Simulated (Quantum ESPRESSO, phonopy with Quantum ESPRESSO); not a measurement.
# NaH (Fm-3m): phonons against volume, part 5 of 8

Which modes of NaH drive its thermal expansion?

Quantum ESPRESSO 7.5; DFT PBEsol, scalar-relativistic, plane waves, GBRV ultrasoft pseudopotentials.

So far. Step 4 (Ground state at this cell): On a basis chosen for the relaxed cell the pressure is 0.001 GPa, small enough for phonons. Step 5 (Zone-centre response): The Born charges sum to zero within 3.1e-4 e; the rest is removed before use. Acoustic frequencies in this log differ from zero by the error of the sum rule, which ph.x does not impose. This version of ph.x has a suspected fault in its gradient-corrected response, so the tensors carry some doubt.

## Step 6: Forces on a displaced cell

System of this step: NaH. It takes space group Imm2 (No. 44, orthorhombic). The conventional cell has a = 6.780 Å, b = 9.588 Å, c = 6.780 Å, α = 90.00°, β = 90.00°, γ = 90.00°. Na has 6 H at 2.38 to 2.41 Å nearest. Na has 6 H at 2.40 Å nearest. Nearest to H lie 6 Na at 2.40 Å. Farther neighbours are not listed.

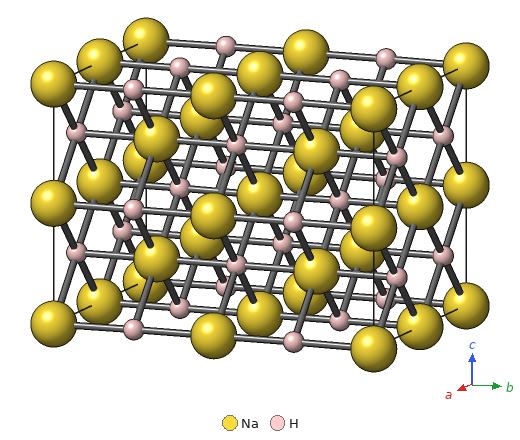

The cell of this step (sodium yellow, hydrogen pink). Some periodic images of atoms are drawn too.

Contents of disp-00001.in:

```
&control
   calculation = 'scf'
   prefix = 'x'
   outdir = './tmp'
   pseudo_dir = './pseudo'
   tprnfor = .true.
   disk_io = 'none'
/
&system
   ibrav = 0
   nat = 16
   ntyp = 2
   ecutwfc = 45.0
   ecutrho = 270.0
   occupations = 'fixed'
   nbnd = 42
/
&electrons
   conv_thr = 1.0d-11
   mixing_beta = 0.7
   electron_maxstep = 100
/
ATOMIC_SPECIES
 Na     22.9898  Na.upf
 H       1.0080  H.upf
CELL_PARAMETERS angstrom
     0.000000000    4.794098418    4.794098418
     4.794098418    0.000000000    4.794098418
     4.794098418    4.794098418    0.000000000
ATOMIC_POSITIONS crystal
 Na     0.002949905   0.000000000   0.000000000
 Na     0.500000000   0.000000000   0.000000000
 Na     0.000000000   0.500000000   0.000000000
 Na     0.500000000   0.500000000   0.000000000
 Na     0.000000000   0.000000000   0.500000000
 Na     0.500000000   0.000000000   0.500000000
 Na     0.000000000   0.500000000   0.500000000
 Na     0.500000000   0.500000000   0.500000000
 H      0.250000000   0.250000000   0.250000000
 H      0.750000000   0.250000000   0.250000000
 H      0.250000000   0.750000000   0.250000000
 H      0.750000000   0.750000000   0.250000000
 H      0.250000000   0.250000000   0.750000000
 H      0.750000000   0.250000000   0.750000000
 H      0.250000000   0.750000000   0.750000000
 H      0.750000000   0.750000000   0.750000000
K_POINTS automatic
 3 3 3 0 0 0
```

The run is started by

```sh
> OMP_NUM_THREADS=1 mpirun -n 4 pw.x -nk 4 -in disp-00001.in > disp-00001.out
```

The log of the run:

```text
[banner, memory and clock lines left out]
Program PWSCF v.7.5

     Message from routine setup:
     using ibrav=0 with symmetry is DISCOURAGED, use correct ibrav instead

     G-vector sticks info

     bravais-lattice index     =            0
     lattice parameter (alat)  =      12.8121  a.u.
     unit-cell volume          =    1487.1249 (a.u.)^3
     number of atoms/cell      =           16
     number of atomic types    =            2
     number of electrons       =        80.00
     number of Kohn-Sham states=           42
     kinetic-energy cutoff     =      45.0000  Ry
     charge density cutoff     =     270.0000  Ry
     scf convergence threshold =      1.0E-11
     mixing beta               =       0.7000
     number of iterations used =            8  plain     mixing
     Exchange-correlation= SLA  PW   PSX  PSC
                           (   1   4  10   8   0   0   0)

     celldm(1)=  12.812114  celldm(2)=   0.000000  celldm(3)=   0.000000
     celldm(4)=   0.000000  celldm(5)=   0.000000  celldm(6)=   0.000000

     crystal axes: (cart. coord. in units of alat)
               a(1) = (   0.000000   0.707107   0.707107 )
               a(2) = (   0.707107   0.000000   0.707107 )
               a(3) = (   0.707107   0.707107   0.000000 )

     reciprocal axes: (cart. coord. in units 2 pi/alat)
               b(1) = ( -0.707107  0.707107  0.707107 )
               b(2) = (  0.707107 -0.707107  0.707107 )
               b(3) = (  0.707107  0.707107 -0.707107 )

     PseudoPot. # 1 for Na read from file:
     ./pseudo/Na.upf
     Pseudo is Ultrasoft, Zval =  9.0
     Using radial grid of  819 points,  5 beta functions with:
                l(1) =   0
                l(2) =   0
                l(3) =   1
                l(4) =   1
                l(5) =   2
     Q(r) pseudized with  8 coefficients,  rinner =    1.250   1.250   1.250
                                                       1.250   1.250

     PseudoPot. # 2 for H  read from file:
     ./pseudo/H.upf
     Pseudo is Ultrasoft, Zval =  1.0
     Using radial grid of  615 points,  2 beta functions with:
                l(1) =   0
                l(2) =   0
     Q(r) pseudized with  8 coefficients,  rinner =    0.700

     atomic species   valence    mass     pseudopotential
     Na                9.00    22.98980     Na( 1.00)
     H                 1.00     1.00800     H ( 1.00)

      4 Sym. Ops. (no inversion) found

   Cartesian axes

     site n.     atom                  positions (alat units)
         1        Na     tau(   1) = (   0.0000000   0.0020859   0.0020859  )
         2        Na     tau(   2) = (   0.0000000   0.3535534   0.3535534  )
         3        Na     tau(   3) = (   0.3535534   0.0000000   0.3535534  )
         4        Na     tau(   4) = (   0.3535534   0.3535534   0.7071068  )
         5        Na     tau(   5) = (   0.3535534   0.3535534   0.0000000  )
         6        Na     tau(   6) = (   0.3535534   0.7071068   0.3535534  )
         7        Na     tau(   7) = (   0.7071068   0.3535534   0.3535534  )
         8        Na     tau(   8) = (   0.7071068   0.7071068   0.7071068  )
         9        H      tau(   9) = (   0.3535534   0.3535534   0.3535534  )
        10        H      tau(  10) = (   0.3535534   0.7071068   0.7071068  )
        11        H      tau(  11) = (   0.7071068   0.3535534   0.7071068  )
        12        H      tau(  12) = (   0.7071068   0.7071068   1.0606602  )
        13        H      tau(  13) = (   0.7071068   0.7071068   0.3535534  )
        14        H      tau(  14) = (   0.7071068   1.0606602   0.7071068  )
        15        H      tau(  15) = (   1.0606602   0.7071068   0.7071068  )
        16        H      tau(  16) = (   1.0606602   1.0606602   1.0606602  )

     number of k points=     8
                       cart. coord. in units 2pi/alat
        k(    1) = (   0.0000000   0.0000000   0.0000000), wk =   0.0740741
        k(    2) = (   0.2357023   0.2357023  -0.2357023), wk =   0.2962963
        k(    3) = (   0.4714045   0.0000000  -0.0000000), wk =   0.1481481
        k(    4) = (  -0.0000000  -0.4714045   0.4714045), wk =   0.1481481
        k(    5) = (   0.2357023   0.2357023   0.2357023), wk =   0.2962963
        k(    6) = (  -0.0000000   0.4714045   0.0000000), wk =   0.2962963
        k(    7) = (  -0.4714045  -0.0000000  -0.4714045), wk =   0.5925926
        k(    8) = (   0.0000000   0.4714045   0.4714045), wk =   0.1481481

     Dense  grid:   111547 G-vectors     FFT dimensions: (  72,  72,  72)

     Smooth grid:    60831 G-vectors     FFT dimensions: (  60,  60,  60)

     Initial potential from superposition of free atoms

     starting charge      79.9485, renormalised to      80.0000
     Starting wfcs are   48 randomized atomic wfcs

     per-process dynamical memory:    98.5 Mb

     Self-consistent Calculation

     iteration #  1     ecut=    45.00 Ry     beta= 0.70
     Davidson diagonalization with overlap
     ethr =  1.00E-02,  avg # of iterations =  2.9

     Threshold (ethr) on eigenvalues was too large:
     Diagonalizing with lowered threshold

     Davidson diagonalization with overlap
     ethr =  8.68E-04,  avg # of iterations =  1.0

     total energy              =    -770.63418387 Ry
     estimated scf accuracy    <       0.67728353 Ry

     iteration #  2     ecut=    45.00 Ry     beta= 0.70
     Davidson diagonalization with overlap
     ethr =  8.47E-04,  avg # of iterations =  2.0

     total energy              =    -770.74012600 Ry
     estimated scf accuracy    <       0.01162733 Ry

     iteration #  3     ecut=    45.00 Ry     beta= 0.70
     Davidson diagonalization with overlap
     ethr =  1.45E-05,  avg # of iterations =  3.9

     total energy              =    -770.74352605 Ry
     estimated scf accuracy    <       0.00071561 Ry

     iteration #  4     ecut=    45.00 Ry     beta= 0.70
     Davidson diagonalization with overlap
     ethr =  8.95E-07,  avg # of iterations =  9.1

     total energy              =    -770.74366773 Ry
     estimated scf accuracy    <       0.00006329 Ry

     iteration #  5     ecut=    45.00 Ry     beta= 0.70
     Davidson diagonalization with overlap
     ethr =  7.91E-08,  avg # of iterations =  2.6

     total energy              =    -770.74367479 Ry
     estimated scf accuracy    <       0.00000383 Ry

     iteration #  6     ecut=    45.00 Ry     beta= 0.70
     Davidson diagonalization with overlap
     ethr =  4.79E-09,  avg # of iterations =  2.4

     total energy              =    -770.74367522 Ry
     estimated scf accuracy    <       0.00000005 Ry

     iteration #  7     ecut=    45.00 Ry     beta= 0.70
     Davidson diagonalization with overlap
     ethr =  5.95E-11,  avg # of iterations =  4.2

     total energy              =    -770.74367525 Ry
     estimated scf accuracy    <       0.00000002 Ry

     iteration #  8     ecut=    45.00 Ry     beta= 0.70
     Davidson diagonalization with overlap
     ethr =  3.10E-11,  avg # of iterations =  2.0

     total energy              =    -770.74367525 Ry
     estimated scf accuracy    <          2.0E-10 Ry

     iteration #  9     ecut=    45.00 Ry     beta= 0.70
     Davidson diagonalization with overlap
     ethr =  2.55E-13,  avg # of iterations =  4.0

     total energy              =    -770.74367525 Ry
     estimated scf accuracy    <          1.1E-10 Ry

     iteration # 10     ecut=    45.00 Ry     beta= 0.70
     Davidson diagonalization with overlap
     ethr =  1.37E-13,  avg # of iterations =  2.0

     End of self-consistent calculation

          k = 0.0000 0.0000 0.0000 (  7631 PWs)   bands (ev):

   -49.1823 -49.1746 -49.1746 -49.1746 -49.1746 -49.1721 -49.1721 -49.1721
   -21.3346 -21.3346 -21.3346 -21.3346 -21.3233 -21.3233 -21.3232 -21.2656
   -21.2656 -21.2656 -21.2656 -21.2656 -21.2656 -21.2429 -21.2429 -21.2429
   -21.2429 -21.2429 -21.2429 -21.2429 -21.2429 -21.2304 -21.2304 -21.2304
    -3.0148  -0.1397  -0.1396  -0.1395  -0.1395   0.5826   0.5827   0.5828
     4.3729   4.3730

          k = 0.2357 0.2357-0.2357 (  7573 PWs)   bands (ev):

   -49.1804 -49.1765 -49.1740 -49.1740 -49.1739 -49.1727 -49.1727 -49.1727
   -21.3230 -21.3229 -21.3229 -21.3140 -21.3139 -21.3139 -21.3089 -21.2725
   -21.2722 -21.2719 -21.2600 -21.2600 -21.2600 -21.2578 -21.2575 -21.2573
   -21.2568 -21.2486 -21.2486 -21.2486 -21.2398 -21.2398 -21.2336 -21.2336
    -2.5289  -1.2238  -0.0451  -0.0450  -0.0448   0.2996   0.2998   0.2998
     5.0687   5.0691

          k = 0.4714 0.0000-0.0000 (  7592 PWs)   bands (ev):

   -49.1798 -49.1747 -49.1747 -49.1746 -49.1746 -49.1746 -49.1721 -49.1721
   -21.3152 -21.3151 -21.3150 -21.3150 -21.3088 -21.3088 -21.3023 -21.2800
   -21.2800 -21.2674 -21.2673 -21.2613 -21.2609 -21.2609 -21.2605 -21.2568
   -21.2568 -21.2558 -21.2431 -21.2429 -21.2429 -21.2427 -21.2392 -21.2392
    -2.3735  -0.7176  -0.4187  -0.4174  -0.4173  -0.4156   0.7219   0.7220
     5.7139   5.7154

          k =-0.0000-0.4714 0.4714 (  7532 PWs)   bands (ev):

   -49.1778 -49.1766 -49.1765 -49.1740 -49.1739 -49.1727 -49.1727 -49.1727
[...]
5.7259   5.7260

          k = 0.2357 0.2357 0.2357 (  7573 PWs)   bands (ev):

[...]
5.0689   5.0692

          k =-0.0000 0.4714 0.0000 (  7592 PWs)   bands (ev):

[...]
5.7138   5.7144

          k =-0.4714-0.0000-0.4714 (  7532 PWs)   bands (ev):

[...]
-21.2818 -21.2816 -21.2815 -21.2699 -21.2696 -21.2574 -21.2574 -21.2530
   -21.2517 -21.2516 -21.2493 -21.2469 -21.2469 -21.2468 -21.2466 -21.2354
    -1.7698  -1.3527  -1.3504  -0.2830  -0.2829   0.4822   0.4910   0.4954
     5.7259   5.7260

          k = 0.0000 0.4714 0.4714 (  7532 PWs)   bands (ev):

   -49.1778 -49.1766 -49.1765 -49.1740 -49.1740 -49.1728 -49.1727 -49.1727
   -21.3087 -21.3086 -21.3061 -21.3061 -21.2989 -21.2958 -21.2934 -21.2934
   -21.2818 -21.2816 -21.2815 -21.2698 -21.2697 -21.2574 -21.2574 -21.2530
   -21.2517 -21.2516 -21.2493 -21.2469 -21.2469 -21.2467 -21.2467 -21.2354
    -1.7699  -1.3515  -1.3514  -0.2831  -0.2829   0.4867   0.4909   0.4911
     5.7260   5.7260

     highest occupied, lowest unoccupied level (ev):     0.7220    4.3729

!    total energy              =    -770.74367525 Ry
     estimated scf accuracy    <          3.6E-12 Ry

     The total energy is the sum of the following terms:
     one-electron contribution =    -627.45371602 Ry
     hartree contribution      =     324.46031779 Ry
     xc contribution           =    -118.44223259 Ry
     ewald contribution        =    -349.30804443 Ry

     convergence has been achieved in  10 iterations

     Forces acting on atoms (cartesian axes, Ry/au):

     atom    1 type  1   force =     0.00000000   -0.00125497   -0.00125497
     atom    2 type  1   force =     0.00000000    0.00050386    0.00050386
     atom    3 type  1   force =     0.00032399   -0.00005407    0.00017974
     atom    4 type  1   force =    -0.00032399    0.00017974   -0.00005407
     atom    5 type  1   force =     0.00032399    0.00017974   -0.00005407
     atom    6 type  1   force =    -0.00032399   -0.00005407    0.00017974
     atom    7 type  1   force =     0.00000000   -0.00014424   -0.00014424
     atom    8 type  1   force =     0.00000000    0.00011540    0.00011540
     atom    9 type  2   force =    -0.00000129   -0.00003288   -0.00003288
     atom   10 type  2   force =    -0.00000106    0.00008135    0.00008135
     atom   11 type  2   force =    -0.00000000    0.00014458    0.00008144
     atom   12 type  2   force =     0.00000000    0.00008114    0.00012449
     atom   13 type  2   force =    -0.00000000    0.00008144    0.00014458
     atom   14 type  2   force =     0.00000000    0.00012449    0.00008114
     atom   15 type  2   force =     0.00000106    0.00008135    0.00008135
     atom   16 type  2   force =     0.00000129   -0.00003288   -0.00003288

     Total force =     0.002102     Total SCF correction =     0.000000
     Message from routine punch:
     Nothing written, as per user request (disk_io='none')
```

Elapsed: 31 s, on 4 MPI ranks of Intel Xeon at 2.70GHz, shared host; 2.1 min of CPU time.

This step gave:

```
gap on the k-mesh : 3.651 eV
```

At this level the gap is 3.65 eV on the k-mesh of the self-consistent run, which can miss the band edges.

## Step 7: A displaced supercell

One atom (for the harmonic constants) or a pair of atoms (for the cubic ones) is moved by a few hundredths of an ångström; the forces on all atoms give a column of force constants. The threshold is tight because the forces are small.

disp-00002.in, as its differences from disp-00001.in of step 6:

```diff
@@ -30,3 +30,3 @@
 ATOMIC_POSITIONS crystal
- Na     0.002949905   0.000000000   0.000000000
+ Na     0.000000000   0.000000000   0.000000000
  Na     0.500000000   0.000000000   0.000000000
@@ -38,3 +38,3 @@
  Na     0.500000000   0.500000000   0.500000000
- H      0.250000000   0.250000000   0.250000000
+ H      0.252949905   0.250000000   0.250000000
  H      0.750000000   0.250000000   0.250000000
```

The run is started by

```sh
> OMP_NUM_THREADS=1 mpirun -n 4 pw.x -nk 4 -in disp-00002.in > disp-00002.out
```

The log of the run:

```text
[banner, memory and clock lines left out]
Program PWSCF v.7.5

     Message from routine setup:
     using ibrav=0 with symmetry is DISCOURAGED, use correct ibrav instead

     G-vector sticks info

     bravais-lattice index     =            0
     lattice parameter (alat)  =      12.8121  a.u.
     unit-cell volume          =    1487.1249 (a.u.)^3
     number of atoms/cell      =           16
     number of atomic types    =            2
     number of electrons       =        80.00
[...]
atom    1 type  1   force =     0.00000146   -0.00003260   -0.00003260
     atom    2 type  1   force =     0.00000070    0.00008112    0.00008112
     atom    3 type  1   force =     0.00000000    0.00012463    0.00008092
[...]
atom   15 type  2   force =     0.00000000   -0.00003159   -0.00003159
     atom   16 type  2   force =    -0.00000000    0.00001600    0.00001600

     Total force =     0.001513     Total SCF correction =     0.000002
     Message from routine punch:
     Nothing written, as per user request (disk_io='none')
[key lines of the parts left out:]
!    total energy              =    -770.74368279 Ry
convergence has been achieved in  10 iterations
```

Elapsed: 37 s, on 4 MPI ranks; 2.5 min of CPU time.

## Step 8: Lattice dynamics at this volume, V/V0 1

This step: DFT PBEsol, scalar-relativistic, plane waves, GBRV ultrasoft pseudopotentials (phonopy with Quantum ESPRESSO 4.10.0 / 7.5).

It took 38 s on 8 threads; 4.5 min of CPU time.

This step gave:

| Property | Result |
| --- | --- |
| point group | m-3m |
| highest frequency | 891.9 cm⁻¹ |
| Debye temperature from the second moment | 953 K |
| lowest frequency on the path | 0 cm⁻¹ |
| zero-point energy | 0.1586 eV/cell |
| Γ frequencies | 0, 0, 0, 520.2, 520.2, 520.2 cm⁻¹ (negative: imaginary) |

Phonopy, LO-TO term from ph.x's tensors. The phonon branches at the labelled points (cm⁻¹):

| point | branch 1 | branch 2 | branch 3 | branch 4 | branch 5 | branch 6 |
| --- | --- | --- | --- | --- | --- | --- |
| Γ | 0 | 0 | 0 | 520 | 520 | 892 |
| X | 140 | 140 | 205 | 680 | 680 | 837 |
| U | 135 | 179 | 193 | 654 | 740 | 782 |
| jump to K | 135 | 179 | 193 | 654 | 740 | 782 |
| Γ | 0 | 0 | 0 | 520 | 520 | 892 |
| L | 125 | 125 | 240 | 586 | 586 | 876 |
| W | 156 | 180 | 180 | 688 | 748 | 748 |
| X | 140 | 140 | 205 | 680 | 680 | 837 |

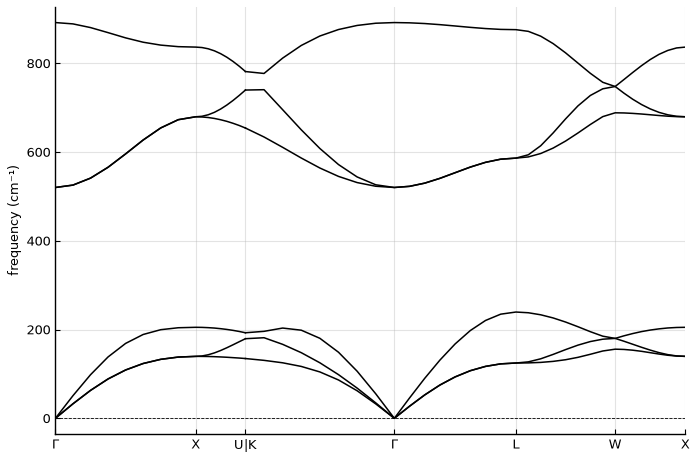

Phonon branches along the path.

Harmonic. Thermo, by row:

| T (K) | F_vib (meV/atom) | S (J/mol-atom/K) | C_V (J/mol-atom/K) |
| --- | --- | --- | --- |
| 0 | 79.29 | 0 | 0 |
| 50 | 79.14 | 1.263 | 3.478 |
| 100 | 77.43 | 5.445 | 8.526 |
| 150 | 73.55 | 9.442 | 11.22 |
| 200 | 67.72 | 12.99 | 13.49 |
| 250 | 60.14 | 16.22 | 15.53 |
| 300 | 50.95 | 19.21 | 17.23 |
| 350 | 40.27 | 21.97 | 18.61 |
| 400 | 28.21 | 24.53 | 19.7 |
| 450 | 14.88 | 26.9 | 20.55 |
| 500 | 0.36 | 29.11 | 21.23 |
| 550 | -15.26 | 31.16 | 21.78 |
| 600 | -31.91 | 33.07 | 22.21 |
| 650 | -49.52 | 34.86 | 22.57 |
| 700 | -68.02 | 36.55 | 22.86 |
| 750 | -87.38 | 38.13 | 23.11 |
| 800 | -107.5 | 39.63 | 23.31 |
| 850 | -128.4 | 41.05 | 23.48 |
| 900 | -150.1 | 42.4 | 23.63 |
| 950 | -172.4 | 43.68 | 23.76 |
| 1000 | -195.3 | 44.9 | 23.87 |

The modes has structure finer than the step of the table below, so its rows give means over 100 cm⁻¹, whole bins alone (the curve runs from -10 to 928 cm⁻¹). Peaks (cm⁻¹: height): H 603.7: 0.0138, 833.9: 0.0111; Na 131.6: 0.0418, 202.4: 0.0281.

Phonopy on the run's constants, 21x21x21 mesh, Gaussian sigma 6.7 cm⁻¹. The modes by wavenumber; means over each step; values in 1/cm⁻¹/cell:

| wavenumber (cm⁻¹) | H | Na |
| --- | --- | --- |
| 100 | 1.3e-4 | 0.0159 |
| 200 | 5.5e-5 | 0.0137 |
| 300 | 0 | 5.6e-6 |
| 400 | 0 | 0 |
| 500 | 9.5e-4 | 2.7e-5 |
| 600 | 0.0115 | 7.6e-5 |
| 700 | 0.00741 | 2.0e-5 |
| 800 | 0.00643 | 1.3e-5 |

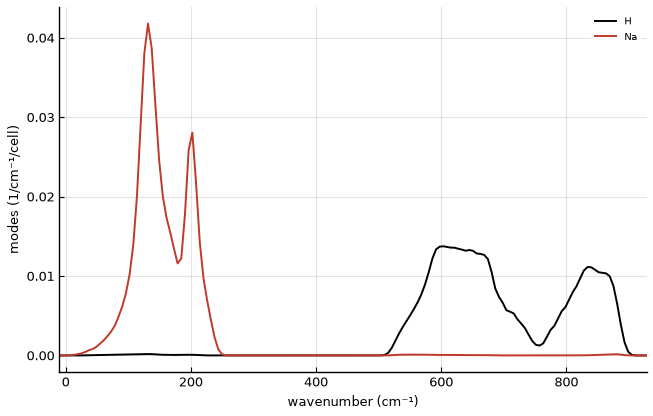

Modes, plotted against wavenumber.

No LO-TO term. The modes at Γ (shares of kinetic energy by element, %):

| mode | frequency (cm⁻¹) | symmetry | Na % | H % |
| --- | --- | --- | --- | --- |
| 1 | 0.0 | T1u | 96 | 4 |
| 2 | 0.0 | T1u | 96 | 4 |
| 3 | 0.0 | T1u | 96 | 4 |
| 4 | 520.2 | T1u | 4 | 96 |
| 5 | 520.2 | T1u | 4 | 96 |
| 6 | 520.2 | T1u | 4 | 96 |

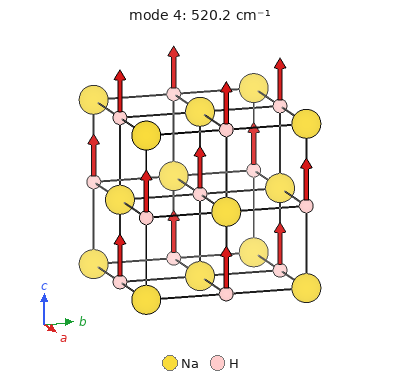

Displacement patterns of mode 4 at Γ; arrows are exaggerated. Some periodic images of atoms are drawn too.

No mode is imaginary beyond numerical noise along the path.

The time given is that of the 2 pw.x runs on displaced cells behind this step.

(Part 5 of 8 ends here.)

[Logs are printed without paths, hosts, clocks, repeated set-up lines and the standing remarks that a program may print on its own settings, such as how far it seeks lower states.]

[Hosts, paths, dates, database ids (printed as entryN), source tags and the programs' standing remarks are cut or masked in the printed files.]

[A step with changed settings may run another functional than the one named; its input shows which.]

[Of the runs on displaced cells, only some may be shown.]
